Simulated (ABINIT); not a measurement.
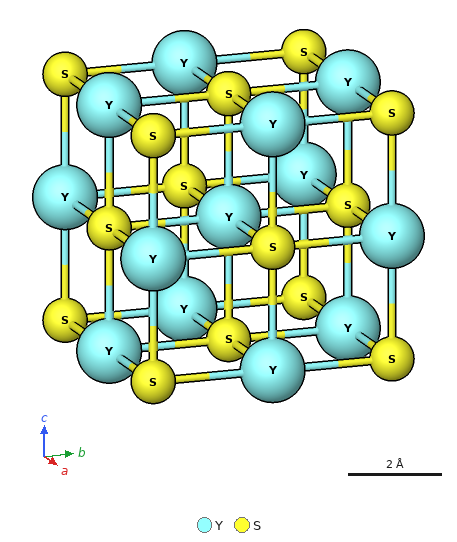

**Figure 1.** The structure as given in the input (ball-and-stick view of the cell 4 times as large as that of the calculation, set on its symmetry axes, seen slightly off an axis). An atom can appear more than once, as a periodic image.

## Run report: YS, positron calculation (part 1 of 2)

- system: YS (Fm-3m, 2 atoms in the cell)
- method: Kohn-Sham DFT of a periodic cell, PBEsol, JTH PAW PBE v2.0, no spin polarisation (ABINIT 10.8.3)

The structure derives from an entry of the Crystallography Open Database.

The input
```
# Datasets
ndtset 2

# Pseudopotentials
pp_dirpath "./"
pseudos "Y.GGA_PBE-JTH.xml, S.GGA_PBE-JTH.xml"

# Structure
acell 7.3323396406 7.3323396406 7.3323396406
rprim
     0.0000000000     0.7071067812     0.7071067812
     0.7071067812     0.0000000000     0.7071067812
     0.7071067812     0.7071067812     0.0000000000
ntypat 2
znucl 39 16
natom 2
typat 1 2
xred
            1/2            1/2            1/2
            0.0            0.0            0.0

# Plane-wave basis
ecut 15.0
pawecutdg 30.0

# Exchange and correlation
ixc -116133

# SCF cycle
nstep 80

# Output
iomode 3
prteig 0
prtebands 0
prtwf 0

# Dataset 1: electrons
kptopt1 1
ngkpt1 6 6 6
nshiftk1 1
shiftk1 0.0 0.0 0.0
nband1 13
occopt1 3
tsmear1 0.00183747
tolvrs1 1.0e-10
prtden1 1

# Dataset 2: positron in the electrons' density
positron2 1
ixcpositron2 11
getden2 1
kptopt2 0
nkpt2 1
kpt2 0.0 0.0 0.0
nband2 1
occopt2 2
occ2 1.0
posocc2 1.0
toldfe2 1.0e-7
nline2 10
nnsclo2 2
optforces2 0
optstress2 0
prtden2 0
```

Command:
```bash
abinit run.abi > log 2>&1
```

The program's output
```
.Version 10.8.3 of ABINIT
 DATASET    1 : space group Fm -3 m (#225); Bravais cF (face-center cubic)
================================================================================
 Values of the parameters that define the memory need for DATASET  1.
     intxc =       0    ionmov =       0      iscf =      17    lmnmax =      18
     lnmax =       6     mgfft =      27  mpssoang =       3    mqgrid =    3001
     natom =       2  nloc_mem =       2    nspden =       1   nspinor =       1
    nsppol =       1      nsym =      48    n1xccc =       1    ntypat =       2
    occopt =       3   xclevel =       2
       mpw =         786          nfft =       19683          nkpt =          16
 PAW method is used; the additional fine FFT grid is defined by:
   mgfftf=        40    nfftf =     64000
================================================================================
================================================================================

 DATASET    2 : space group Fm -3 m (#225); Bravais cF (face-center cubic)
================================================================================
 Values of the parameters that define the memory need for DATASET  2.
     intxc =       0    ionmov =       0      iscf =      17    lmnmax =      18
     lnmax =       6     mgfft =      27  mpssoang =       3    mqgrid =    3001
     natom =       2  nloc_mem =       2    nspden =       1   nspinor =       1
    nsppol =       1      nsym =      48    n1xccc =       1    ntypat =       2
    occopt =       2   xclevel =       2
       mpw =         375          nfft =       19683          nkpt =           1
 PAW method is used; the additional fine FFT grid is defined by:
   mgfftf=        40    nfftf =     64000
================================================================================
================================================================================

--------------------------------------------------------------------------------
------------- Echo of variables that govern the present computation ------------
--------------------------------------------------------------------------------
 -outvars: echo values of preprocessed input variables --------
            acell      7.3323396406E+00  7.3323396406E+00  7.3323396406E+00 Bohr
              amu      8.89058500E+01  3.20660000E+01
             ecut      1.50000000E+01 Hartree
           getden1          0
           getden2          1
              ixc     -116133
      ixcpositron1          1
      ixcpositron2         11
           jdtset        1    2
           kptopt1          1
           kptopt2          0
         kptrlatt        6    0    0      0    6    0      0    0    6
          kptrlen1     4.39940378E+01
          kptrlen2     3.00000000E+01
            natom           2
            nband1         13
            nband2          1
           ndtset           2
            ngfft          27      27      27
          ngfftdg          40      40      40
             nkpt1         16
             nkpt2          1
            nline1          4
            nline2         10
           nnsclo1          0
           nnsclo2          2
            nstep          80
             nsym          48
           ntypat           2
           occopt1          3
           occopt2          2
        optforces1          2
        optforces2          0
        optstress1          1
        optstress2          0
        pawecutdg      3.00000000E+01 Hartree
         positron1          0
         positron2          1
           prtden1          1
           prtden2          0
        prtebands           0
           prteig           0
            prtwf           0
            rprim      0.0000000000E+00  7.0710678120E-01  7.0710678120E-01
                       7.0710678120E-01  0.0000000000E+00  7.0710678120E-01
                       7.0710678120E-01  7.0710678120E-01  0.0000000000E+00
           shiftk1     0.00000000E+00  0.00000000E+00  0.00000000E+00
           shiftk2     5.00000000E-01  5.00000000E-01  5.00000000E-01
          spgroup         225
           toldfe1     0.00000000E+00 Hartree
           toldfe2     1.00000000E-07 Hartree
           tolvrs1     1.00000000E-10
           tolvrs2     0.00000000E+00
           tsmear1     1.83747000E-03 Hartree
           tsmear2     1.00000000E-02 Hartree
            typat      1  2
           useylm           1
           xangst      2.7436499982E+00  2.7436499982E+00  2.7436499982E+00
                       0.0000000000E+00  0.0000000000E+00  0.0000000000E+00
            xcart      5.1847470819E+00  5.1847470819E+00  5.1847470819E+00
                       0.0000000000E+00  0.0000000000E+00  0.0000000000E+00
             xred      5.0000000000E-01  5.0000000000E-01  5.0000000000E-01
                       0.0000000000E+00  0.0000000000E+00  0.0000000000E+00
            znucl       39.00000   16.00000

================================================================================

 chkinp: Checking input parameters for consistency, jdtset=   1.

 chkinp: Checking input parameters for consistency, jdtset=   2.

================================================================================
== DATASET  1 ==================================================================

--- !DatasetInfo
iteration_state: {dtset: 1, }
dimensions: {natom: 2, nkpt: 16, mband: 13, nsppol: 1, nspinor: 1, nspden: 1, mpw: 786, }
cutoff_energies: {ecut:  15.0, pawecutdg:  30.0, }
electrons: {nelect:   1.70000000E+01, charge:   0.00000000E+00, occopt:   3.00000000E+00, tsmear:   1.83747000E-03, }
meta: {optdriver: 0, ionmov: 0, optcell: 0, iscf: 17, paral_kgb: 0, }
...

 Real(R)+Recip(G) space primitive vectors, cartesian coordinates (Bohr,Bohr^-1):
 R(1)=  0.0000000  5.1847471  5.1847471  G(1)= -0.0964367  0.0964367  0.0964367
 R(2)=  5.1847471  0.0000000  5.1847471  G(2)=  0.0964367 -0.0964367  0.0964367
 R(3)=  5.1847471  5.1847471  0.0000000  G(3)=  0.0964367  0.0964367 -0.0964367
 Unit cell volume ucvol=  2.7874862E+02 bohr^3
 Angles (23,13,12)=  6.00000000E+01  6.00000000E+01  6.00000000E+01 degrees

 Coarse grid specifications (used for wave-functions):

 getcut: wavevector=  0.0000  0.0000  0.0000  ngfft=  27  27  27
         ecut(hartree)=     15.000   => boxcut(ratio)=   2.03686

 Fine grid specifications (used for densities):

 getcut: wavevector=  0.0000  0.0000  0.0000  ngfft=  40  40  40
         ecut(hartree)=     30.000   => boxcut(ratio)=   2.21254

 getcut : COMMENT -
  Note that boxcut > 2.2 ; recall that boxcut=Gcut(box)/Gcut(sphere) = 2
  is sufficient for exact treatment of convolution.
  Such a large boxcut is a waste : you could raise ecut
  e.g. ecut=   36.715090 Hartrees makes boxcut=2

--- Pseudopotential description ------------------------------------------------
- pspini: atom type   1  psp file is ./Y.GGA_PBE-JTH.xml
 Pseudopotential format is: paw10
 basis_size (lnmax)=  6 (lmn_size= 18), orbitals=   0   0   1   1   2   2
 Spheres core radius: rc_sph= 2.22006614
 Shapefunction is BESSEL type: shapef(r,l)=aa(1,l)*jl(q(1,l)*r)+aa(2,l)*jl(q(2,l)*r)
 Radius for shape functions =  1.86063522
 Compensation charge density is not taken into account in XC energy/potential

- pspini: atom type   2  psp file is ./S.GGA_PBE-JTH.xml
 Pseudopotential format is: paw10
 basis_size (lnmax)=  4 (lmn_size=  8), orbitals=   0   0   1   1
 Spheres core radius: rc_sph= 1.90380259
 Shapefunction is SIN type: shapef(r)=[sin(pi*r/rshp)/(pi*r/rshp)]**2
 Radius for shape functions =  1.40128485
 Compensation charge density is not taken into account in XC energy/potential

   3.11405879E+02                                ecore*ucvol(ha*bohr**3)
--------------------------------------------------------------------------------

================================================================================

--- !BeginCycle
iteration_state: {dtset: 1, }
solver: {iscf: 17, nstep: 80, nline: 4, wfoptalg: 10, }
tolerances: {tolvrs: 1.00E-10, }
...

     iter   Etot(hartree)      deltaE(h)  residm     nres2
 ETOT  1  -49.071120731453    -4.907E+01 1.805E-01 1.244E+00
 ETOT  2  -49.164191424976    -9.307E-02 2.741E-02 2.177E-01
 ETOT  3  -49.163388822546     8.026E-04 1.049E-03 3.466E-02
 ETOT  4  -49.163388797684     2.486E-08 2.893E-04 4.059E-03
 ETOT  5  -49.163388756611     4.107E-08 8.422E-05 2.040E-04
 ETOT  6  -49.163389042128    -2.855E-07 1.906E-04 3.282E-05
 ETOT  7  -49.163388947545     9.458E-08 1.248E-04 4.475E-07
 ETOT  8  -49.163388951938    -4.394E-09 2.794E-04 1.111E-07
 ETOT  9  -49.163388951255     6.830E-10 1.733E-04 2.949E-10
 ETOT 10  -49.163388951265    -9.642E-12 3.399E-04 6.084E-11

 At SCF step   10       nres2   =  6.08E-11 < tolvrs=  1.00E-10 =>converged.

 Cartesian components of stress tensor (hartree/bohr^3)
  sigma(1 1)=  6.32172543E-05  sigma(3 2)=  0.00000000E+00
  sigma(2 2)=  6.32172543E-05  sigma(3 1)=  0.00000000E+00
  sigma(3 3)=  6.32172543E-05  sigma(2 1)=  0.00000000E+00

--- !ResultsGS
iteration_state: {dtset: 1, }
comment   : Summary of ground state results
lattice_vectors:
- [  0.0000000,   5.1847471,   5.1847471, ]
- [  5.1847471,   0.0000000,   5.1847471, ]
- [  5.1847471,   5.1847471,   0.0000000, ]
lattice_lengths: [   7.33234,    7.33234,    7.33234, ]
lattice_angles: [ 60.000,  60.000,  60.000, ] # degrees, (23, 13, 12)
lattice_volume:   2.7874862E+02
convergence: {deltae: -9.642E-12, res2:  6.084E-11, residm:  3.399E-04, diffor: null, }
etotal    :  -4.91633890E+01
entropy   :   0.00000000E+00
fermie    :   3.93555311E-01
cartesian_stress_tensor: # hartree/bohr^3
- [  6.32172543E-05,   0.00000000E+00,   0.00000000E+00, ]
- [  0.00000000E+00,   6.32172543E-05,   0.00000000E+00, ]
- [  0.00000000E+00,   0.00000000E+00,   6.32172543E-05, ]
pressure_GPa:  -1.8599E+00
xred      :
- [  5.0000E-01,   5.0000E-01,   5.0000E-01,  Y]
- [  0.0000E+00,   0.0000E+00,   0.0000E+00,  S]
cartesian_forces: # hartree/bohr
- [ -0.00000000E+00,  -0.00000000E+00,  -0.00000000E+00, ]
- [ -0.00000000E+00,  -0.00000000E+00,  -0.00000000E+00, ]
force_length_stats: {min:   0.00000000E+00, max:   0.00000000E+00, mean:   0.00000000E+00, }
...

 Integrated electronic density in atomic spheres:
 ------------------------------------------------
 Atom  Sphere_radius  Integrated_density
    1        2.22007          8.10380776
    2        1.90380          3.61526323

================================================================================

 ----iterations are completed or convergence reached----
```

Timing: the ABINIT run behind this (2 atoms in its input) took 7.7 s of wall time on one thread of Arm Neoverse V1. The host was shared, so the time is rough.
